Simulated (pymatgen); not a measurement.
# Diffraction lines of Co₃BO₅

Co₃BO₅ in the orthorhombic space group Pbam, a = 9.296 Å, b = 11.948 Å and c = 2.974 Å. The X-ray powder pattern was calculated from the crystal structure from 5° to 45° for Cu Kα₁ radiation (1.5406 Å) (kinematic theory, neutral, spherical atoms, B factors of 1.3 to 1.9 Å²). Lines under 1 % of the strongest are left out.

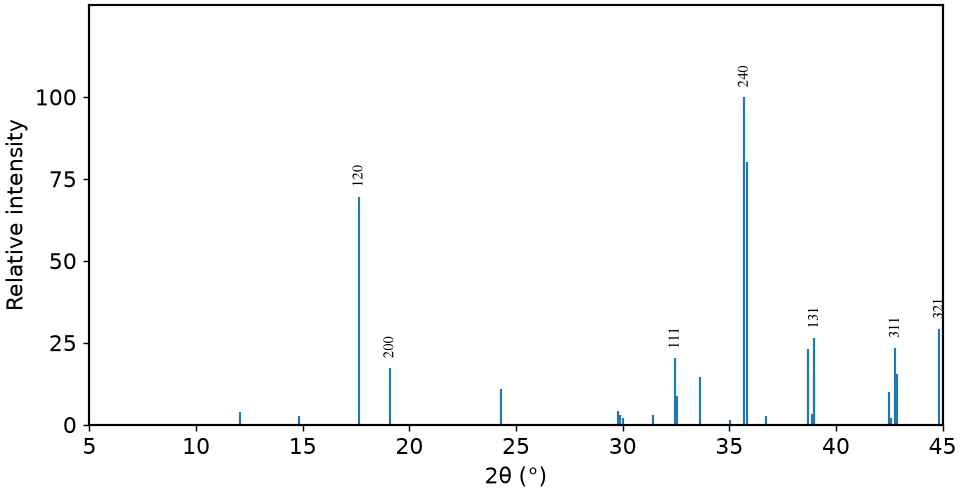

The highest line, (240), stands at 2θ = 35.70° (d = 2.513 Å). The next strongest, (201) at 35.82°, reaches 80 % of it. (240) and (201) lie only 0.12° apart near 35.7°, so a laboratory diffractometer would show them as one peak. The first line, (110) at 12.05°, comes from the widest-spaced planes that reflect noticeably, 7.337 Å apart.

The nine strongest lines:

| 2θ (°) | d (Å) | hkl | planes | relative intensity |
| --- | --- | --- | --- | --- |
| 17.63 | 5.026 | 120 | 4 | 70 |
| 19.08 | 4.648 | 200 | 2 | 17 |
| 32.46 | 2.756 | 111 | 8 | 20 |
| 35.70 | 2.513 | 240 | 4 | 100 |
| 35.82 | 2.505 | 201 | 4 | 80 |
| 38.71 | 2.324 | 400 | 2 | 23 |
| 38.99 | 2.308 | 131 | 8 | 26 |
| 42.78 | 2.112 | 311 | 8 | 23 |
| 44.85 | 2.019 | 321 | 8 | 29 |

Cost of the run (pymatgen, X-ray powder pattern, Co3BO5): 1.2 s of wall time on 1 thread of Arm Neoverse V2, shared host.
